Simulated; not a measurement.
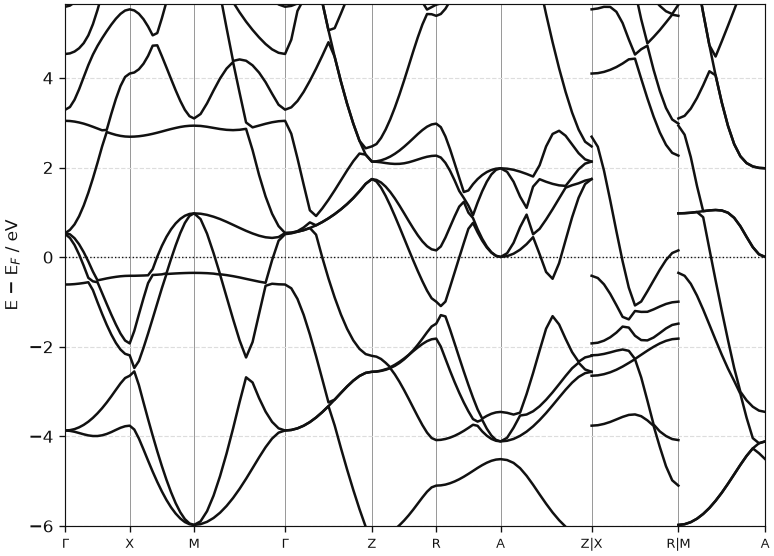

Band structure. Energies are counted from the Fermi level.

Question: Which Bravais lattice do the labels of the path belong to?

Answer: A primitive tetragonal lattice: the path Γ–X–M–Γ–Z–R–A–Z|X–R|M–A runs through the special points of its Brillouin zone.

Calculation on Mg₂SiN, space group P4/mmm, 4 atoms in the cell.

Computed with an electronic-structure code: DFT PBE, scalar-relativistic, plane waves, PAW, no spin polarisation, 12×12×12 k mesh, 420 eV cutoff.

Question: Does this material conduct, going by its bands?

Answer: A metal: 3 bands cross the Fermi level along this path.

Question: On which lines of the path do bands cross the Fermi level?

Answer: Bands cross the Fermi level on every line of the path.

Question: Which levels at R lie nearest to the Fermi level?

Answer: At R the nearest levels lie 0.99 eV below and 0.15 eV above the Fermi level.

The structure is an invented one, so it need not be a known or stable phase. The electron count is odd and the run has no spin polarisation, so a magnetic state may lie lower.

Timing: the PBE single point behind this (4 atoms in its input) took 51 s of wall time on one thread of Arm Neoverse V1, with a peak memory of 0.52 GiB. Launch command: `dft run input.yaml --threads 1 --pin off --max-ram 2560MiB --backend cpu --events-out ev --progress --plain --runs-dir out`. The host was shared with other jobs. The program was a development build.
